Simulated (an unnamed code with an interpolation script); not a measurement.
# WSe₂: electron bands, LDA and G₀W₀

WSe₂ in the hexagonal space group P6₃/mmc; a = 3.290 Å and c = 12.970 Å. Quasiparticle bands (G₀W₀ on LDA, by the program with an interpolation) beside the Kohn–Sham bands that they start from. The corrections were computed on a mesh of k-points and interpolated to the path. Each set has its zero at its valence-band top.

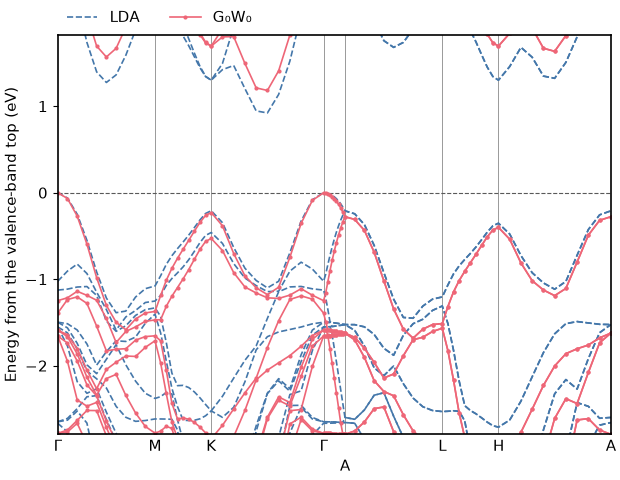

The gap on this path opens from 0.92 eV in LDA to 1.18 eV with the quasiparticle corrections. On the lines shown, the highest filled state is at Γ, the lowest empty one between K and Γ (about 50 % of the way from K). The highest filled band spans 1.45 eV in LDA and 1.68 eV in G₀W₀. The run leaves out spin–orbit coupling, which for W splits and shifts bands noticeably.

Measured cost of this study's runs, whether or not they are used above (LDA, WSe2, 6 atoms, k-mesh 6×6×2, cutoff 420 eV), all on 1 × NVIDIA H100 80GB HBM3 (shared by up to 6 runs) with 3 threads of AMD EPYC 7R13 (Zen 3), shared host:

| run | empty bands | screening cutoff | frequencies | wall time |
| --- | --- | --- | --- | --- |
| SCF and Wannier overlaps | – | – | – | 75 s |
| G0W0 | 190 | 78 eV | contour deformation | 34 s |
